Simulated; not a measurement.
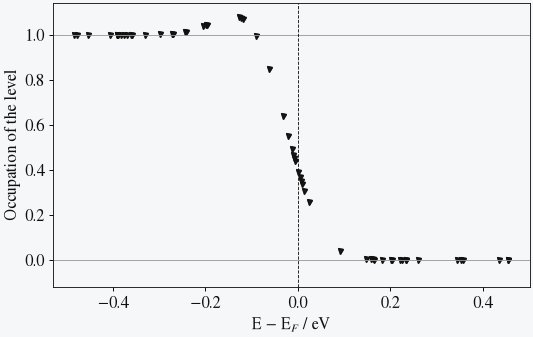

Occupations of the one-electron levels of the k mesh against their energy, from a run on Sn, space group I4/mmm, 1 atom in the cell, with the program.

Q: Name the smearing function and its width.

A: cold (Marzari-Vanderbilt) smearing with a width of 0.1 eV. The occupations overshoot 1 below the Fermi level (up to 1.08) but never turn negative, and they are not symmetric about it.

Time and hardware: the run behind this took 16 s of wall time on one thread of Arm Neoverse V1. The host was shared, and the program was a development build.
